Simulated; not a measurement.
# ZrC: thermal expansion from first principles

ZrC (space group Fm3̄m, No. 225), with a = 4.673 Å. Computed with PBE+D3(BJ) phonons from the program in the quasi-harmonic approximation.

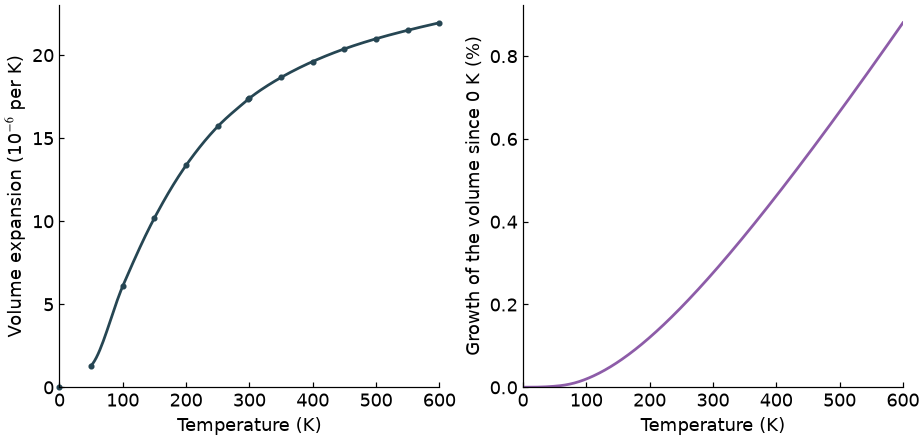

At 300 K the volume grows by 17.4 × 10⁻⁶ per kelvin, which is 5.8 × 10⁻⁶ for a length. From 0 to 600 K the volume grows by 0.88 % in all. These are quasi-harmonic values: phonons at several volumes, no other anharmonic effects.

The run (DFPT phonons and thermal expansion, PBE+D3(BJ), ZrC, 2 atoms, k-mesh 16×16×16, cutoff 487.2 eV, q-mesh 4×4×4) took 24 min on 4 threads of Arm Neoverse V2, shared host.
